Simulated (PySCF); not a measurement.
**M06-L/cc-pVDZ run of C2H5NO2 (SMILES N/C(O)=C\O)**

What is the vertical ionisation energy of C2H5NO2 at M06-L/cc-pVDZ? The job is set up through a Python script.

The results are computed with PySCF 2.14.0.

2 further runs of the same task are left out: 2 set aside as unsound or not needed.

**1. The structure to begin with**

The species is C2H5NO2 (10 atoms), meant as a singlet with charge 0. SMILES: `N/C(O)=C\O`. Geometry: relaxed at PBE0-D4/def2-TZVP. This is one conformer, not always the lowest.

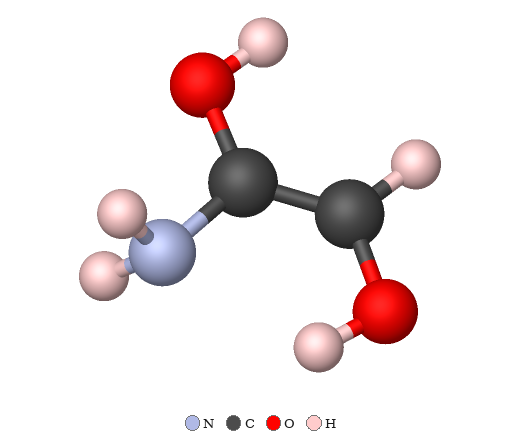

The structure, seen from a chosen angle (nitrogen light blue, carbon dark grey, oxygen red, hydrogen pink).

**2. A single-point energy at M06-L/cc-pVDZ**

Input file input.py:

```python
# NC(O)=CO
from pyscf import gto, dft

molecule = gto.Mole()
molecule.atom = '''
N    0.626700   1.158600   0.097800
C    0.030700  -0.020300  -0.380800
O    0.058900  -0.172600  -1.744700
C   -0.503100  -0.882600   0.482800
O   -0.503500  -0.683100   1.824900
H    0.167300   1.983300  -0.272900
H    1.606000   1.210300  -0.160600
H   -0.366300  -1.002700  -1.981800
H   -0.978200  -1.809000   0.183000
H   -0.055400   0.166900   1.955000
'''
molecule.basis = 'cc-pvdz'
molecule.verbose = 4
molecule.max_memory = 1860
molecule.charge = 0
molecule.build()

mf = dft.RKS(molecule, xc='m06-l')
mf.grids.level = 5
mf.conv_tol = 1e-10
mf.kernel()
if not mf.converged:
    mf = mf.newton().run(mf.mo_coeff, mf.mo_occ)

e_tot = mf.e_tot
print('E = %.10f Eh' % e_tot)
```

Run with:

```
$ OMP_NUM_THREADS=1 python input.py
```

The log of the run:

```text
PySCF version 2.14.0

[INPUT] num. atoms = 10
[INPUT] num. electrons = 40
[INPUT] charge = 0
[INPUT] spin (= nelec alpha-beta = 2S) = 0
[INPUT] symmetry False subgroup None
[INPUT] Mole.unit = angstrom
[INPUT] Symbol           X                Y                Z      unit          X                Y                Z       unit  Magmom
[INPUT]  1 N      0.626700000000   1.158600000000   0.097800000000 AA    1.184291362265   2.189436687921   0.184815214982 Bohr   0.0
[INPUT]  2 C      0.030700000000  -0.020300000000  -0.380800000000 AA    0.058014592024  -0.038361440329  -0.719607708234 Bohr   0.0
[INPUT]  3 O      0.058900000000  -0.172600000000  -1.744700000000 AA    0.111304868737  -0.326166729100  -3.297005169529 Bohr   0.0
[INPUT]  4 C     -0.503100000000  -0.882600000000   0.482800000000 AA   -0.950721213269  -1.667872277541   0.912359772940 Bohr   0.0
[INPUT]  5 O     -0.503500000000  -0.683100000000   1.824900000000 AA   -0.951477103719  -1.290871915690   3.448561204719 Bohr   0.0
[INPUT]  6 H      0.167300000000   1.983300000000  -0.272900000000 AA    0.316151180640   3.747893822850  -0.515706259394 Bohr   0.0
[INPUT]  7 H      1.606000000000   1.210300000000  -0.160600000000 AA    3.034900156051   2.287135528561  -0.303490015605 Bohr   0.0
[INPUT]  8 H     -0.366300000000  -1.002700000000  -1.981800000000 AA   -0.692206679428  -1.894828385101  -3.745059233663 Bohr   0.0
[INPUT]  9 H     -0.978200000000  -1.809000000000   0.183000000000 AA   -1.848530095050  -3.418514559338   0.345819880795 Bohr   0.0
[INPUT] 10 H     -0.055400000000   0.166900000000   1.955000000000 AA   -0.104690827301   0.315395290190   3.694414573525 Bohr   0.0

nuclear repulsion = 179.722977908162
number of shells = 40
number of NR pGTOs = 165
number of NR cGTOs = 95
basis = cc-pvdz
ecp = {}

******** <class 'pyscf.dft.rks.RKS'> ********
method = RKS
initial guess = minao
damping factor = 0
level_shift factor = 0
DIIS = <class 'pyscf.scf.diis.CDIIS'>
diis_start_cycle = 1
diis_space = 8
diis_damp = 0
SCF conv_tol = 1e-10
SCF conv_tol_grad = None
SCF max_cycles = 50
direct_scf = True
direct_scf_tol = 1e-13
XC library pyscf.dft.libxc version 7.0.0
    S. Lehtola, C. Steigemann, M. J.T. Oliveira, and M. A.L. Marques.,  SoftwareX 7, 1–5 (2018)
XC functionals = m06-l
    Y. Zhao and D. G. Truhlar.,  Theor. Chem. Acc. 120, 215 (2008)
radial grids:
    Treutler-Ahlrichs [JCP 102, 346 (1995); DOI:10.1063/1.469408] (M4) radial grids

becke partition: Becke, JCP 88, 2547 (1988); DOI:10.1063/1.454033
pruning grids: <function nwchem_prune>
grids dens level: 5
symmetrized grids: False
atomic radii adjust function: <function treutler_atomic_radii_adjust>
small_rho_cutoff = 0
Set gradient conv threshold to 1e-05
Initial guess from minao.
tot grids = 331728
init E= -285.011446099698
  HOMO = -0.256678867960763  LUMO = -0.0328758727029204  gap/eV = 6.08999
cycle= 1 E= -284.234366645071  delta_E= 0.777  |g|= 0.85  |ddm|=  3.1
  HOMO = -0.0611148598092792  LUMO = 0.0704353171263725  gap/eV = 3.57966
cycle= 2 E= -284.017734947731  delta_E= 0.217  |g|= 1.35  |ddm|= 1.74
  HOMO = -0.145072880160864  LUMO = 0.0555888976990468  gap/eV = 5.46029
cycle= 3 E= -284.359213531388  delta_E= -0.341  |g|= 0.226  |ddm|= 1.23
  HOMO = -0.160563249954416  LUMO = 0.0362940905477265  gap/eV = 5.35676
cycle= 4 E= -284.369953555748  delta_E= -0.0107  |g|= 0.0816  |ddm|= 0.274
  HOMO = -0.161216887314655  LUMO = 0.0348718224178803  gap/eV = 5.33585
cycle= 5 E= -284.371038591849  delta_E= -0.00109  |g|= 0.0436  |ddm|= 0.112
  HOMO = -0.158386234404125  LUMO = 0.0381484821777103  gap/eV = 5.34798
cycle= 6 E= -284.371536246864  delta_E= -0.000498  |g|= 0.00694  |ddm|= 0.0494
  HOMO = -0.158256362000066  LUMO = 0.0381650484782097  gap/eV = 5.34490
cycle= 7 E= -284.371546238663  delta_E= -9.99e-06  |g|= 0.00252  |ddm|= 0.00719
  HOMO = -0.158454030528038  LUMO = 0.0380060654876377  gap/eV = 5.34595
cycle= 8 E= -284.371547593113  delta_E= -1.35e-06  |g|= 0.000271  |ddm|= 0.0022
  HOMO = -0.158455307568986  LUMO = 0.0380124198052494  gap/eV = 5.34616
cycle= 9 E= -284.371547606526  delta_E= -1.34e-08  |g|= 0.000111  |ddm|= 0.00032
  HOMO = -0.158453284763824  LUMO = 0.0380153954639857  gap/eV = 5.34619
cycle= 10 E= -284.371547608452  delta_E= -1.93e-09  |g|= 4.98e-05  |ddm|= 0.00011
  HOMO = -0.158454736419885  LUMO = 0.0380136310283934  gap/eV = 5.34618
cycle= 11 E= -284.371547608958  delta_E= -5.06e-10  |g|= 1.12e-05  |ddm|= 4.2e-05
  HOMO = -0.158454052326712  LUMO = 0.0380139078761852  gap/eV = 5.34617
cycle= 12 E= -284.371547608981  delta_E= -2.3e-11  |g|= 3.41e-06  |ddm|= 1.26e-05
  HOMO = -0.158454201930116  LUMO = 0.0380141030855716  gap/eV = 5.34617
Extra cycle  E= -284.371547608975  delta_E= 6.54e-12  |g|= 6.53e-06  |ddm|= 7.56e-06
converged SCF energy = -284.371547608975
E = -284.3715476090 Eh
```

It took 58 s on 1 thread of Arm Neoverse V1, shared host; peak memory 0.5 GiB.

**3. The doublet cation, same level**

Input file run.py:

```python
from pyscf import gto, dft

molecule = gto.M(
    atom='''
N    0.626700   1.158600   0.097800
C    0.030700  -0.020300  -0.380800
O    0.058900  -0.172600  -1.744700
C   -0.503100  -0.882600   0.482800
O   -0.503500  -0.683100   1.824900
H    0.167300   1.983300  -0.272900
H    1.606000   1.210300  -0.160600
H   -0.366300  -1.002700  -1.981800
H   -0.978200  -1.809000   0.183000
H   -0.055400   0.166900   1.955000
''',
    max_memory=1860,
    basis='cc-pvdz',
    spin=1,
    verbose=3,
    charge=1,
)

mf = dft.UKS(molecule, xc='m06-l')
mf.grids.level = 5
mf.conv_tol = 1e-10
mf.kernel()
if not mf.converged:
    mf = mf.newton().run(mf.mo_coeff, mf.mo_occ)

e_final = mf.e_tot
print(f'total energy: {e_final:.8f} hartree')
```

Run with:

```
$ OMP_NUM_THREADS=1 python run.py
```

The log of the run:

```text
WARN: HOMO -0.256678867960761 >= LUMO -0.256678867960762

converged SCF energy = -284.086172609932  <S^2> = 0.75241459  2S+1 = 2.0024131
total energy: -284.08617261 hartree
```

Run time: 2 min. Hardware: 1 thread of Arm Neoverse V1, shared host; peak memory 0.55 GiB.

**4. What came out**

Level: M06-L/cc-pVDZ.

| quantity | value |
| --- | --- |
| singlet C2H5NO2: total energy | -284.37155 Eh |
| singlet C2H5NO2: dipole moment | 1.55 D |
| singlet C2H5NO2: HOMO energy | -4.31 eV |
| singlet C2H5NO2: LUMO energy | 1.03 eV |
| singlet C2H5NO2: HOMO–LUMO gap | 5.35 eV |
| doublet cation: total energy | -284.08617 Eh |
| doublet cation: HOMO energy (highest over α and β) | -12.47 eV |
| doublet cation: LUMO energy (lowest over α and β) | -11.20 eV |
| doublet cation: ⟨S²⟩ | 0.752 |
| vertical ionisation energy (to the doublet cation) | 7.765 eV |

Removing an electron at fixed nuclei costs 7.77 eV (749 kJ/mol). −ε(HOMO) before ionisation, 4.31 eV, is 3.45 eV below this ionisation energy. Mulliken charges (doublet cation) run from -0.24 on N1 to +0.25 on C4.
